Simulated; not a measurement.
# Charge states of H_F in MgF₂

H on an F site (H_F) in MgF₂ (P4₂/mnm), in a supercell of 72 atoms. The energies are PBEsol results of an electronic-structure code. Formation energies are given with chemical potentials of the pure elements. For F that is the F-rich limit. Other conditions shift all charge states alike, by an amount that depends on the compounds of H too. The solid line is the lowest formation energy, dotted lines continue each charge state, and the slope is the charge.

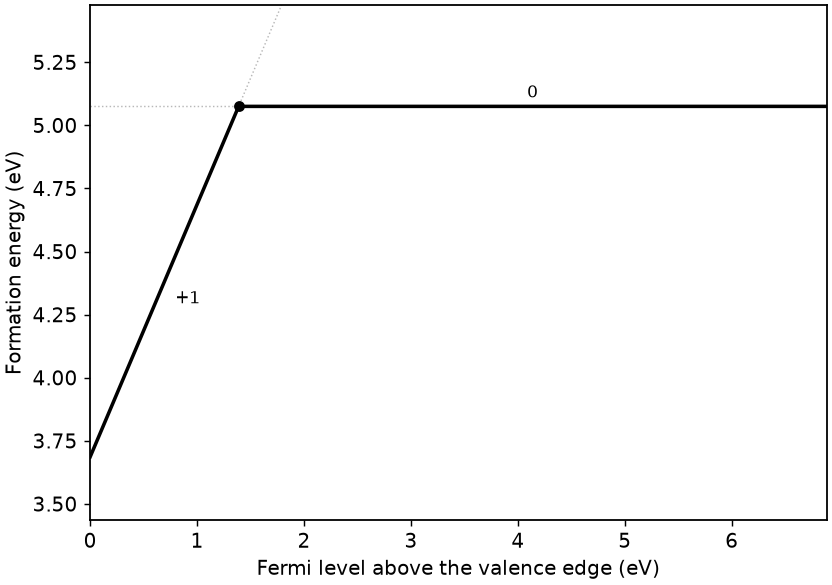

## Exercises

1. Which charge state is the lowest with the Fermi level 2.8 eV above the valence edge, and what does the defect cost there?
2. Where is the level ε(+1/0)?
3. Does it act as a donor or an acceptor when the Fermi level is in the middle of the gap?

## Answers

1. 0, at 5.08 eV.
2. 1.39 eV above the valence edge, which is 5.50 eV below the conduction edge.
3. Neither: it is neutral there.

Charge states from +1 to −1 were run. In charge state −1 carriers would sit in a band of the host, so it is left out. Charged states carry corrections for the periodic images and the potential's zero, of up to 0.31 eV. The gap of 6.89 eV is that of PBEsol, which is as a rule too small; with a hybrid functional levels can move by an eV or more too. H is taken from the pure element. If one of its compounds is more stable under these conditions, the defect costs more, by the same amount in every charge state.

Values given without a source come from calculations.

Wall times in the study that this comes from, which may hold more runs than are used here, all on 4 threads of Arm Neoverse N1, shared host:

| run | level | formula | atoms | charge | k-mesh | cutoff | runs | wall time |
| --- | --- | --- | --- | --- | --- | --- | --- | --- |
| relaxation of atoms | PBEsol, spin-polarised | Mg24HF47 | 72 | -1 | 1×1×1 | 420 eV | 1 | 2.9 min |
| relaxation of atoms | PBEsol | Mg24HF47 | 72 | 0 | 1×1×1 | 420 eV | 1 | 98 s |
| relaxation of atoms | PBEsol, spin-polarised | Mg24HF47 | 72 | +1 | 1×1×1 | 420 eV | 1 | 7 min |
| relaxation of atoms | PBEsol | MgF2 | 18 | 0 | 2×2×1 | 420 eV | 1 | 3.3 s |
| SCF and bands | PBEsol | MgF2 | 6 | 0 | 6×6×9 | 420 eV | 2 | 4.8 to 5.1 s each |
| SCF and fields at the nuclei, from a saved state | PBEsol, spin-polarised | Mg24HF47 | 72 | -1 | 2×2×2 | 420 eV | 1 | 5.5 min |
| SCF, from a saved state | PBEsol | Mg24HF47 | 72 | 0 | 2×2×2 | 420 eV | 3 | 2.1 to 2.4 min each |
| SCF and fields at the nuclei, from a saved state | PBEsol, spin-polarised | Mg24HF47 | 72 | +1 | 2×2×2 | 420 eV | 1 | 4.5 min |
| SCF | PBEsol | MgF2 | 18 | 0 | 4×4×2 | 420 eV | 1 | 2.6 s |
| place-levels (post-processing) | PBEsol | Mg24HF47 | 72 | 0 | – | – | 1 | 0.56 s |

Each time is that of one step. Some steps read the files of earlier runs, which need not all be listed here.
